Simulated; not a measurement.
# SrMn2As2 (P-3m1): from the first guess to the electronic structure

Task: find the zero-pressure cell of SrMn2As2 (P-3m1) and describe its electrons.

Computed with an electronic-structure code (DFT PBE, scalar-relativistic, plane waves, PAW, unless a step's input says otherwise).

Spin polarisation is switched off on purpose; where the compound carries moments, volume, stiffness and gap are then not the real material's.

**Experimental background.**

“Collinear antiferromagnetism in trigonal SrMn2As2 revealed by single-crystal neutron diffraction”, 2016, arxiv:1605.02004 reports, for a bulk crystal of SrMn2As2 at 5 K: lattice constant a 4.29 ± 0.01 Å.

“Antiferromagnetism in trigonal SrMn2As2 and CaMn2As2 single crystals”, 2016, arxiv:1605.02052 reports, for a powder of SrMn2As2 at 300 K: lattice constant c 7.2997 ± 0.0002 Å.

The runs below are set against these values where they give the same quantity.

## Step 1: Starting point

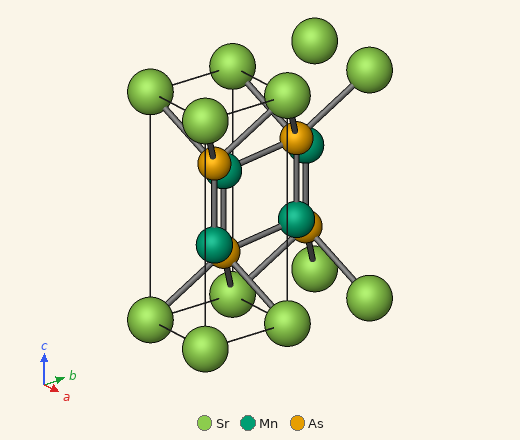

Start, viewed slightly off an axis; strontium green, manganese teal, arsenic amber. 1×2×1 cells are drawn. Atoms on the faces are drawn again on the opposite ones.

Structure file:

```cif
data_structure
_symmetry_space_group_name_H-M 'P-3m1'
_symmetry_Int_Tables_number 164
_cell_length_a 4.2962
_cell_length_b 4.2962
_cell_length_c 7.2997
_cell_angle_alpha 90.000
_cell_angle_beta 90.000
_cell_angle_gamma 120.000
_cell_volume 116.68
loop_
_atom_site_label
_atom_site_type_symbol
_atom_site_symmetry_multiplicity
_atom_site_Wyckoff_symbol
_atom_site_fract_x
_atom_site_fract_y
_atom_site_fract_z
_atom_site_occupancy
Sr1 Sr 1 a 0.00000 0.00000 0.00000 1
Mn1 Mn 2 d 0.33333 0.66667 0.62310 1
As1 As 2 d 0.33333 0.66667 0.26670 1
```

## Step 2: Relaxing cell and atoms

The input, input.yaml:

```yaml
crystal:
  lattice:
    - [4.2962, 0.0, 0.0]
    - [-2.1481, 3.72061834, 0.0]
    - [0.0, 0.0, 7.2997]
  atoms:
    - { symbol: Sr, position: [0.0, 0.0, 0.0] }
    - { symbol: Mn, position: [0.33333333, 0.66666667, 0.6231] }
    - { symbol: Mn, position: [0.66666667, 0.33333333, 0.3769] }
    - { symbol: As, position: [0.33333333, 0.66666667, 0.2667] }
    - { symbol: As, position: [0.66666667, 0.33333333, 0.7333] }
basis:
  ecutwfc: 420
  ecutrho_ratio: 4
kpoints:
  mp_grid: { grid: [10, 10, 6] }
hamiltonian:
  xc: pbe
scf:
  occupations: { method: gaussian, width: 0.05 }
output:
  forces: true
  stress: true
  eigenvalues: true
relax:
  f_tol: 0.01
  max_steps: 60
  cell: { stress_tol: 0.04 }
```

The run is started by

```
$ dft run input.yaml --threads 2 --pin off --max-ram 5120MiB --backend cpu --events-out ev --progress --plain --runs-dir out
```

The log of the run:

```text
Warning: RAYON_NUM_THREADS=2 ignored (pool sized by the plan → 2); use --threads N
Engine: dft, x86_64-unknown-linux-gnu
Pseudopotentials: kind: paw
Pseudopotential: Sr, paw, valence charge 10, recommended cutoff 420 eV (normal), Sr.paw
Pseudopotential: Mn, paw, valence charge 15, recommended cutoff 420 eV (normal), Mn.paw
Pseudopotential: As, paw, valence charge 15, recommended cutoff 420 eV (normal), As.paw
Functional definition: PBE
  parameter kappa = 0.804
  parameter beta = 0.06672455060314922
  exchange = pbe_x(kappa = kappa, mu = beta*pi^2/3)
  correlation = pbe_c(beta = beta)
Crystal: 5 atoms, lattice volume = 116.682 Å³
Basis set: ecut = 420 eV, 2287 PW (Γ), exchange–correlation on 60×60×100 points (8 copies of the dense FFT grid, shifted against one another)
Bands: 42, of which v1, the nominal top of the filled ones, is band 35 counted from 1 (34 counted from 0)
Symmetry: 12 space group operations
Space group: P-3m1 (ITA 164), of the structure as read, at distance tolerance 4.9e-5 Å
k-points: 72 of 600
Non-local potential: Sr, projectors of the file, l = 0: 3, l = 1: 2, l = 2: 2
Non-local potential: Mn, projectors of the file, l = 0: 3, l = 1: 2, l = 2: 3, l = 3: 1
Non-local potential: As, projectors of the file, l = 0: 2, l = 1: 2, l = 2: 3, l = 3: 1
PAW form: soft (Blöchl's): semilocal exchange-correlation on the pseudo side does not see the compensation charge
PAW one-centre angular grid: Sr, 110 points (default); XC on 64 Gauss nodes
PAW one-centre angular grid: Mn, 590 points (default); XC on 64 Gauss nodes
PAW one-centre angular grid: As, 590 points (default); XC on 64 Gauss nodes
Initial density: superposition of atomic densities (neutral atoms: chi_scale 0, normalization atom), corrected by the library's trained network
Initial wavefunctions: pseudopotential atomic-orbital guess
Functional: x = pbe(κ = 0.804, μ = 0.2195149727645171), c = pbe(β = 0.06672455060314922)
SCF iter   1: F=—  HF=-21053.938188 eV  |F-HF|=—  |Δ(HF+E_count)|=         —  Δρ=4.95e-3  dr2=5.32e-2  ethr=1.77e-3  ⟨swp⟩=8.2  Hψ=12966  notcnv=0
preconditioner: auto → LDOS  [metal: Δε(μ)=0.002 eV  Ē_g=7.195 eV  σ=0.050 eV  W_gap=0.02  n_scr=34 (ndim 8)  ℏωp=19.4 eV  f_vac=0.014  D(μ)=14.62/eV (n_scr^D=208)  β→1.0]
SCF iter   2: F=—  HF=-21053.942872 eV  |F-HF|=—  |Δ(HF+E_count)|=   4.68e-3  Δρ=3.10e-3  dr2=2.27e-2  ethr=7.60e-5  ⟨swp⟩=2.4  Hψ=4806  notcnv=0  defer=112
SCF iter   3: F=—  HF=-21053.940389 eV  |F-HF|=—  |Δ(HF+E_count)|=   2.48e-3  Δρ=1.59e-3  dr2=2.50e-3  ethr=3.25e-5  ⟨swp⟩=2.0  Hψ=4085  notcnv=0  defer=112
SCF iter   4: F=—  HF=-21053.940144 eV  |F-HF|=—  |Δ(HF+E_count)|=   2.45e-4  Δρ=6.39e-4  dr2=3.24e-4  ethr=3.58e-6  ⟨swp⟩=2.0  Hψ=3251  notcnv=0  defer=112
SCF iter   5: F=—  HF=-21053.940128 eV  |F-HF|=—  |Δ(HF+E_count)|=   1.65e-5  Δρ=3.49e-4  dr2=9.66e-5  ethr=4.62e-7  ⟨swp⟩=2.1  Hψ=4124  notcnv=0  defer=112
SCF iter   6: F=—  HF=-21053.940097 eV  |F-HF|=—  |Δ(HF+E_count)|=   3.02e-5  Δρ=5.48e-5  dr2=3.84e-6  ethr=1.38e-7  ⟨swp⟩=2.0  Hψ=3535  notcnv=0  defer=112
SCF iter   7: F=—  HF=-21053.940098 eV  |F-HF|=—  |Δ(HF+E_count)|=   7.24e-7  Δρ=1.66e-5  dr2=2.23e-7  ethr=5.48e-9  ⟨swp⟩=2.0  Hψ=5099  notcnv=0  defer=112
SCF iter   8: F=-21053.940098 eV  HF=-21053.940098 eV  |F-HF|=3.57e-8  |Δ(HF+E_count)|=   1.48e-7  Δρ=5.54e-6  dr2=4.91e-8  ethr=1.43e-10  ⟨swp⟩=9.3  Hψ=12948  notcnv=0
SCF 1 converged in 8 iterations: F = -21053.940098 eV  dr2 = 4.91e-8
relax step   1: F+E_penalty+E_count = -21053.94009825 eV  Δ(F+E_penalty+E_count) = +0.000e0 eV  max|allowed force component| = 2.185e0 eV/Å  Δτ_max = 0.0000 Å  P = -13.046 GPa  Ω = 116.682 Å³  (8 SCF iters, dr2 threshold 1.00e-7 eV, accepted)
Crystal: 5 atoms, lattice volume = 103.333 Å³
Basis set: ecut = 420 eV, 2027 PW (Γ), exchange–correlation on 60×60×100 points (8 copies of the dense FFT grid, shifted against one another)
Initial density: handed on by an earlier stage of this run
Initial wavefunctions: those handed on with the density
iter 1 solved again at ethr=5.12e-4 eV; its pass at ethr=3.10e-3 eV (dr2=3.59e-1 eV) is discarded
SCF iter   1: F=—  HF=-21055.457910 eV  |F-HF|=—  |Δ(HF+E_count)|=         —  Δρ=1.73e-2  dr2=3.58e-1  ethr=5.12e-4  ⟨swp⟩=1.0  Hψ=17629  notcnv=0
preconditioner: auto → Kerker (q_TF=auto, 2.557 Å⁻¹)  [metal: Δε(μ)=0.006 eV  Ē_g=7.727 eV  σ=0.050 eV  W_gap=0.06  n_scr=34 (ndim 8)  ℏωp=20.7 eV  f_vac=0.000  D(μ)=9.58/eV (n_scr^D=134)]
SCF iter   2: F=—  HF=-21055.413266 eV  |F-HF|=—  |Δ(HF+E_count)|=   4.46e-2  Δρ=9.26e-3  dr2=1.45e-1  ethr=5.12e-4  ⟨swp⟩=2.0  Hψ=3489  notcnv=0
SCF iter   3: F=—  HF=-21055.389115 eV  |F-HF|=—  |Δ(HF+E_count)|=   2.42e-2  Δρ=1.97e-3  dr2=6.82e-3  ethr=2.08e-4  ⟨swp⟩=2.2  Hψ=4320  notcnv=0
SCF iter   4: F=—  HF=-21055.388600 eV  |F-HF|=—  |Δ(HF+E_count)|=   5.15e-4  Δρ=8.40e-4  dr2=7.64e-4  ethr=9.75e-6  ⟨swp⟩=2.5  Hψ=5040  notcnv=0
SCF iter   5: F=—  HF=-21055.388709 eV  |F-HF|=—  |Δ(HF+E_count)|=   1.09e-4  Δρ=2.55e-4  dr2=1.08e-4  ethr=1.09e-6  ⟨swp⟩=2.0  Hψ=4768  notcnv=0
SCF iter   6: F=—  HF=-21055.388705 eV  |F-HF|=—  |Δ(HF+E_count)|=   4.71e-6  Δρ=1.20e-4  dr2=2.79e-5  ethr=1.54e-7  ⟨swp⟩=2.0  Hψ=4712  notcnv=0
SCF iter   7: F=—  HF=-21055.388696 eV  |F-HF|=—  |Δ(HF+E_count)|=   8.76e-6  Δρ=4.73e-5  dr2=5.68e-6  ethr=3.99e-8  ⟨swp⟩=2.0  Hψ=4910  notcnv=0
SCF iter   8: F=—  HF=-21055.388696 eV  |F-HF|=—  |Δ(HF+E_count)|=   2.59e-7  Δρ=1.59e-5  dr2=7.62e-7  ethr=8.12e-9  ⟨swp⟩=2.0  Hψ=3761  notcnv=0
SCF iter   9: F=-21055.388696 eV  HF=-21055.388696 eV  |F-HF|=1.44e-7  |Δ(HF+E_count)|=   6.41e-8  Δρ=7.39e-6  dr2=1.96e-7  ethr=7.14e-10  ⟨swp⟩=6.0  Hψ=12135  notcnv=0
SCF 2 converged in 9 iterations: F = -21055.388696 eV  dr2 = 1.96e-7
relax step   2: F+E_penalty+E_count = -21055.38869589 eV  Δ(F+E_penalty+E_count) = -1.449e0 eV  max|allowed force component| = 3.765e-1 eV/Å  Δτ_max = 0.1533 Å  P = -4.931 GPa  Ω = 103.333 Å³  energy of the carried Pulay correction = +1.345e-3 eV  (9 SCF iters, dr2 threshold 5.00e-7 eV, accepted)
Crystal: 5 atoms, lattice volume = 94.923 Å³
Basis set: ecut = 420 eV, 1885 PW (Γ), exchange–correlation on 60×60×100 points (8 copies of the dense FFT grid, shifted against one another)
iter 1 solved again at ethr=3.49e-4 eV; its pass at ethr=3.10e-3 eV (dr2=2.44e-1 eV) is discarded
SCF iter   1: F=—  HF=-21055.547113 eV  |F-HF|=—  |Δ(HF+E_count)|=         —  Δρ=1.13e-2  dr2=2.45e-1  ethr=3.49e-4  ⟨swp⟩=1.6  Hψ=18195  notcnv=0
preconditioner: auto → Kerker (q_TF=auto, 2.593 Å⁻¹)  [metal: Δε(μ)=0.003 eV  Ē_g=8.022 eV  σ=0.050 eV  W_gap=0.03  n_scr=36 (ndim 8)  ℏωp=21.6 eV  f_vac=0.000  D(μ)=8.06/eV (n_scr^D=98)]
SCF iter   2: F=—  HF=-21055.529249 eV  |F-HF|=—  |Δ(HF+E_count)|=   1.79e-2  Δρ=6.42e-3  dr2=9.58e-2  ethr=3.49e-4  ⟨swp⟩=2.0  Hψ=3496  notcnv=0
SCF iter   3: F=—  HF=-21055.515808 eV  |F-HF|=—  |Δ(HF+E_count)|=   1.34e-2  Δρ=1.59e-3  dr2=2.84e-3  ethr=1.37e-4  ⟨swp⟩=2.1  Hψ=5955  notcnv=0
SCF iter   4: F=—  HF=-21055.515534 eV  |F-HF|=—  |Δ(HF+E_count)|=   2.74e-4  Δρ=5.92e-4  dr2=2.40e-4  ethr=4.06e-6  ⟨swp⟩=2.0  Hψ=3493  notcnv=0
SCF iter   5: F=—  HF=-21055.515603 eV  |F-HF|=—  |Δ(HF+E_count)|=   6.87e-5  Δρ=2.00e-4  dr2=4.80e-5  ethr=3.43e-7  ⟨swp⟩=2.1  Hψ=5385  notcnv=0
SCF iter   6: F=—  HF=-21055.515604 eV  |F-HF|=—  |Δ(HF+E_count)|=   1.19e-6  Δρ=8.20e-5  dr2=9.67e-6  ethr=6.86e-8  ⟨swp⟩=2.0  Hψ=4861  notcnv=0
SCF iter   7: F=—  HF=-21055.515604 eV  |F-HF|=—  |Δ(HF+E_count)|=   6.50e-8  Δρ=4.61e-5  dr2=3.28e-6  ethr=1.38e-8  ⟨swp⟩=2.0  Hψ=4620  notcnv=0
SCF iter   8: F=—  HF=-21055.515604 eV  |F-HF|=—  |Δ(HF+E_count)|=   2.20e-7  Δρ=1.97e-5  dr2=8.42e-7  ethr=4.69e-9  ⟨swp⟩=2.0  Hψ=4953  notcnv=0
SCF iter   9: F=-21055.515604 eV  HF=-21055.515604 eV  |F-HF|=1.10e-7  |Δ(HF+E_count)|=   4.70e-8  Δρ=6.20e-6  dr2=1.53e-7  ethr=7.14e-10  ⟨swp⟩=6.9  Hψ=13746  notcnv=0
SCF 3 converged in 9 iterations: F = -21055.515604 eV  dr2 = 1.53e-7
relax step   3: F+E_penalty+E_count = -21055.51560424 eV  Δ(F+E_penalty+E_count) = -1.269e-1 eV  max|allowed force component| = 8.407e-1 eV/Å  Δτ_max = 0.0806 Å  P = +4.009 GPa  Ω = 94.923 Å³  energy of the carried Pulay correction = +2.281e-3 eV  (9 SCF iters, dr2 threshold 5.00e-7 eV, accepted)
[... 13 lines left out ...]
relax step   4: F+E_penalty+E_count = -21055.57136582 eV  Δ(F+E_penalty+E_count) = -5.576e-2 eV  max|allowed force component| = 3.072e-1 eV/Å  Δτ_max = 0.0477 Å  P = -0.106 GPa  Ω = 97.240 Å³  energy of the carried Pulay correction = +2.016e-3 eV  (8 SCF iters, dr2 threshold 5.00e-7 eV, accepted)
[... 11 lines left out ...]
relax step   5: F+E_penalty+E_count = -21055.58057525 eV  Δ(F+E_penalty+E_count) = -9.209e-3 eV  max|allowed force component| = 1.476e-1 eV/Å  Δτ_max = 0.0210 Å  P = -0.276 GPa  Ω = 97.863 Å³  energy of the carried Pulay correction = +1.945e-3 eV  (7 SCF iters, dr2 threshold 5.00e-7 eV, accepted)
[... 11 lines left out ...]
relax step   6: F+E_penalty+E_count = -21055.59002743 eV  Δ(F+E_penalty+E_count) = -9.452e-3 eV  max|allowed force component| = 1.625e-1 eV/Å  Δτ_max = 0.0405 Å  P = +0.127 GPa  Ω = 97.573 Å³  energy of the carried Pulay correction = +1.978e-3 eV  (7 SCF iters, dr2 threshold 5.00e-7 eV, accepted)
[... 12 lines left out ...]
relax step   7: F+E_penalty+E_count = -21055.59576650 eV  Δ(F+E_penalty+E_count) = -5.739e-3 eV  max|allowed force component| = 1.051e-1 eV/Å  Δτ_max = 0.0458 Å  P = +0.225 GPa  Ω = 97.253 Å³  energy of the carried Pulay correction = +2.014e-3 eV  (7 SCF iters, dr2 threshold 5.00e-7 eV, accepted)
[... 10 lines left out ...]
relax step   8: F+E_penalty+E_count = -21055.59659224 eV  Δ(F+E_penalty+E_count) = -8.257e-4 eV  max|allowed force component| = 2.572e-2 eV/Å  Δτ_max = 0.0037 Å  P = +0.016 GPa  Ω = 97.250 Å³  energy of the carried Pulay correction = +2.014e-3 eV  (6 SCF iters, dr2 threshold 5.00e-7 eV, accepted)
[... 10 lines left out ...]
relax step   9: F+E_penalty+E_count = -21055.59667857 eV  Δ(F+E_penalty+E_count) = -8.633e-5 eV  max|allowed force component| = 6.191e-4 eV/Å  Δτ_max = 0.0014 Å  P = +0.002 GPa  Ω = 97.291 Å³  energy of the carried Pulay correction = +2.010e-3 eV  (6 SCF iters, dr2 threshold 5.24e-8 eV, accepted)
Basis set: ecut = 420 eV, 1897 PW (Γ), exchange–correlation on 54×54×100 points (8 copies of the dense FFT grid, shifted against one another)
Initial wavefunctions: pseudopotential atomic-orbital guess (no wavefunctions were taken with the density)
iter 1 solved again at ethr=1.51e-5 eV; its pass at ethr=3.10e-3 eV (dr2=1.05e-2 eV) is discarded
SCF iter   1: F=—  HF=-21055.594594 eV  |F-HF|=—  |Δ(HF+E_count)|=         —  Δρ=1.59e-4  dr2=5.25e-6  ethr=1.51e-5  ⟨swp⟩=2.4  Hψ=18416  notcnv=0
eigensolver tolerance schedule: the retry pair's looser diagonalisation over-reported the residual by 2007.79 of it (diagonalisation noise at an unbounded share of the residual, at the tolerance the schedule requests for it); recorded, not acted on — ethr = c·dr2/N_el stays at c = 1.0e-1
preconditioner: auto → Kerker (q_TF=auto, 2.583 Å⁻¹)  [metal: Δε(μ)=0.007 eV  Ē_g=7.883 eV  σ=0.050 eV  W_gap=0.08  n_scr=36 (ndim 8)  ℏωp=21.3 eV  f_vac=0.000  D(μ)=3.79/eV (n_scr^D=36)]
SCF iter   2: F=—  HF=-21055.594614 eV  |F-HF|=—  |Δ(HF+E_count)|=   2.00e-5  Δρ=1.09e-4  dr2=5.97e-6  ethr=7.50e-9  ⟨swp⟩=3.1  Hψ=7265  notcnv=0
SCF iter   3: F=—  HF=-21055.594615 eV  |F-HF|=—  |Δ(HF+E_count)|=   9.50e-7  Δρ=2.08e-5  dr2=1.30e-7  ethr=7.50e-9  ⟨swp⟩=2.5  Hψ=4626  notcnv=0
SCF iter   4: F=—  HF=-21055.594615 eV  |F-HF|=—  |Δ(HF+E_count)|=   1.04e-7  Δρ=9.77e-6  dr2=1.07e-7  ethr=1.85e-10  ⟨swp⟩=2.0  Hψ=5552  notcnv=0
SCF iter   5: F=—  HF=-21055.594615 eV  |F-HF|=—  |Δ(HF+E_count)|=   9.07e-9  Δρ=5.03e-6  dr2=3.49e-8  ethr=1.52e-10  ⟨swp⟩=2.1  Hψ=3724  notcnv=0
SCF iter   6: F=—  HF=-21055.594615 eV  |F-HF|=—  |Δ(HF+E_count)|=  3.13e-10  Δρ=1.09e-6  dr2=1.98e-9  ethr=4.98e-11  ⟨swp⟩=1.1  Hψ=3041  notcnv=0
SCF iter   7: F=—  HF=-21055.594615 eV  |F-HF|=—  |Δ(HF+E_count)|=  1.06e-10  Δρ=3.48e-7  dr2=2.08e-10  ethr=2.83e-12  ⟨swp⟩=1.9  Hψ=3381  notcnv=0
SCF iter   8: F=—  HF=-21055.594615 eV  |F-HF|=—  |Δ(HF+E_count)|=  1.46e-11  Δρ=1.43e-7  dr2=6.33e-11  ethr=1.00e-12  ⟨swp⟩=1.0  Hψ=3024  notcnv=0
SCF iter   9: F=-21055.594615 eV  HF=-21055.594615 eV  |F-HF|=0.00e0  |Δ(HF+E_count)|=  3.64e-12  Δρ=5.04e-8  dr2=3.72e-12  ethr=1.00e-12  ⟨swp⟩=4.9  Hψ=11210  notcnv=0
SCF 10 converged in 9 iterations: F = -21055.594615 eV  dr2 = 3.72e-12
relax step  10: F+E_penalty+E_count = -21055.59461506 eV  Δ(F+E_penalty+E_count) = +2.064e-3 eV  max|allowed force component| = 7.732e-4 eV/Å  Δτ_max = 0.0000 Å  P = +0.002 GPa  Ω = 97.291 Å³  stress off target by 3.00e-3 GPa  SCF on the basis re-selected at this cell (its energy is not comparable with the rows above)  (9 SCF iters)
basis re-selected at this cell: Δ(F+E_penalty+E_count) = +2.064e-3 eV, ΔP = +0.000 GPa vs the last step (what re-selecting the basis moved, of the pressure what is left beyond the Pulay correction that the steps carried, after the strain that the cell walked since its last selection, with what the two solves' SCF thresholds leave and, on support functions, any second-order correction that the steps lacked; it is no measure of the basis error at this ecutwfc). The dense FFT grid was sized anew with the basis: this SCF ran on 27×27×50 points, the steps before it on 30×30×50, so part of this shift can come from that change (see relax.cell in the input reference). This SCF's stress stands 3.00e-3 GPa from its target on what of the cell is left free (relax.cell.stress_tol is 4.00e-2 GPa) and its largest allowed force component is 7.73e-4 eV/Å (relax.f_tol is 1.00e-2 eV/Å): within both
SCF converged after 9 iterations
Free energy (F): -21055.594615 eV
Harris-Foulkes:  -21055.594615 eV  (|F-HF|=0.00e0)
Internal energy: -21055.589883 eV  (E = F + TS)
E sigma→0 (E₀):  -21055.592249 eV
Entropy (-TS):   -0.004732 eV (-0.946 meV/atom)
Fermi energy:    12.090908 eV
--- Per-component energies (eV) ---
  E_band       = -1020.717565
  E_kinetic    = 1072.484724
  E_local      = -10283.270845  (includes V_loc(G=0)·N_el)
  E_nonlocal   = -657.021194
  E_hartree    = 4819.989504
  E_xc         = -562.505436
  E_vxc        = -616.382865  (∫ρ·V_xc dr)
  E_paw        = -8965.969943  (= ΣΔE_a)
  E_vpaw       = -176.506263  (= ΣTr[D̂ρ^β])
  E_aug_tail   = -0.000002  (compensation charges beyond the density's cutoff)
  E_ewald      = -6479.296690
  E_smearing   = -0.004732  (= −TS)
  E_closure    = 0.000000  (closes the sum)
  Σ components = -21055.594615   (vs F -21055.594615, Δ=0.00e0)
--- Forces (eV/Å), atoms counted from 1 ---
  atom   1  Sr    -0.00000000    -0.00000000     0.00000000
  atom   2  Mn     0.00000000    -0.00000000     0.00077322
  atom   3  Mn     0.00000000     0.00000000    -0.00077322
  atom   4  As    -0.00000000    -0.00000000     0.00039149
  atom   5  As     0.00000000     0.00000000    -0.00039149
  max |Σ_I F_I| component: 2.66e-17 eV/Å
--- Stress (GPa, compression-positive) ---
        0.002996      -0.000000      -0.000000
       -0.000000       0.002996       0.000000
       -0.000000       0.000000       0.000158
  P = ⅓ Tr σ = 0.0020 GPa (0.020 kbar)
--- Band table (eV; the first three rows and the last of 72) ---
  k-point 0: bands = ["-66.9383", "-66.8903", "-35.8067", "-35.8067", "-35.6774", "-35.6774", "-35.6443", "-35.5785", "-23.3043", "-23.2349", "-23.2322", "-23.2322", "-23.2311", "-23.2311", "-23.2274", "-23.2172", "-23.2172", "-23.2168", "-23.2168", "-5.5062", "-5.2240", "-5.2240", "-0.1103", "1.0768", "6.9772", "8.5702", "8.9498", "8.9498", "9.3823", "9.3823", "11.0961", "11.0961", "11.8117", "12.2493", "12.2493", "13.1773", "13.6274", "13.6274", "14.1759", "14.8191", "14.8191", "15.5899"]
  k-point 1: bands = ["-66.9383", "-66.8903", "-35.8067", "-35.8067", "-35.6774", "-35.6774", "-35.6443", "-35.5785", "-23.3043", "-23.2344", "-23.2322", "-23.2322", "-23.2311", "-23.2311", "-23.2279", "-23.2172", "-23.2172", "-23.2168", "-23.2168", "-5.5078", "-5.2240", "-5.2240", "-0.0497", "0.9941", "7.0846", "8.5041", "8.9288", "8.9288", "9.4046", "9.4046", "11.1248", "11.1248", "11.8214", "12.2348", "12.2348", "12.7445", "13.6163", "13.6163", "14.6833", "14.6833", "14.7671", "15.6882"]
  k-point 2: bands = ["-66.9383", "-66.8903", "-35.8067", "-35.8067", "-35.6774", "-35.6774", "-35.6443", "-35.5785", "-23.3042", "-23.2331", "-23.2322", "-23.2322", "-23.2312", "-23.2312", "-23.2293", "-23.2172", "-23.2172", "-23.2168", "-23.2168", "-5.5112", "-5.2240", "-5.2240", "0.1102", "0.7914", "7.3453", "8.3232", "8.8919", "8.8919", "9.4440", "9.4440", "11.1858", "11.1858", "11.8552", "12.2048", "12.2048", "12.2536", "13.5865", "13.5865", "14.4695", "14.4695", "15.5803", "15.9847"]
  k-point 71: bands = ["-66.9172", "-66.9111", "-35.8290", "-35.7836", "-35.7675", "-35.6596", "-35.5819", "-35.5780", "-23.3007", "-23.2337", "-23.2335", "-23.2315", "-23.2309", "-23.2309", "-23.2181", "-23.2167", "-23.2165", "-23.2164", "-23.1882", "-5.5981", "-5.5039", "-5.3302", "1.2409", "1.3917", "7.6514", "7.7034", "8.2642", "8.6063", "9.1487", "9.1887", "10.5272", "10.6040", "10.9490", "11.0695", "12.0139", "12.1604", "12.3387", "12.7289", "12.8767", "13.7458", "15.0866", "15.2698"]
--- Relaxed structure (9 steps of the walk, 9 accepted, 1 SCFs on fresh bases) ---
  F+E_penalty+E_count = -21055.59461506 eV   max|allowed force component| = 7.732e-4 eV/Å   (the final SCF, on the basis selected at the relaxed cell)
  cell:  # Å, volume = 97.2908 Å³
    - [3.8850077435523733, -3.386518327575008e-34, -4.1889598225980913e-17]
    - [-1.9425038717761867, 3.364515399815615, 2.0944799112990457e-17]
    - [-7.117487550846223e-17, 8.954746914275811e-33, 7.443162297773358]
  atoms:
    - { symbol: Sr, position: [-2.5619625758357364e-34, 4.5724607098555455e-35, -1.841734172475616e-19] }
    - { symbol: Mn, position: [0.33333333333333326, 0.6666666666666665, 0.5863165405189074] }
    - { symbol: Mn, position: [0.6666666666666666, 0.33333333333333326, 0.41368345948109253] }
    - { symbol: As, position: [0.33333333333333326, 0.6666666666666665, 0.28193518550968466] }
    - { symbol: As, position: [0.6666666666666666, 0.33333333333333326, 0.7180648144903151] }
```

It took 53 s on 2 threads of Intel Xeon 6975P-C (Granite Rapids), shared host; peak memory 0.67 GiB.

How the relaxation went:

```
step  energy from step 1 (meV/atom)  largest force component (eV/Å)  pressure (GPa)  volume (Å³/atom)
   1                            0.0                           2.185          -13.05            23.336
   2                         -289.7                           0.376           -4.93            20.667
   3                         -315.1                           0.841            4.01            18.985
   4                         -326.3                           0.307           -0.11            19.448
   5                         -328.1                           0.148           -0.28            19.573
   6                         -330.0                           0.163            0.13            19.515
   7                         -331.1                           0.105            0.22            19.451
   8                         -331.3                           0.026            0.02            19.450
   9                         -331.3                           0.001            0.00            19.458
  10                         -330.9                           0.001            0.00            19.458
```

Step 1 is the start. Step 10 repeats the geometry before it on a plane-wave basis chosen anew for the final cell, which shifts the energy by +0.4 meV/atom.

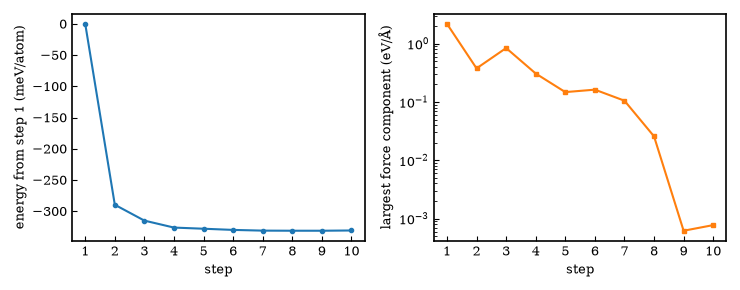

Energy and largest force along the relaxation.

Read off: volume 19.458 Å³/atom, pressure 0.00 GPa, no gap.

[end of part 1 of 2]
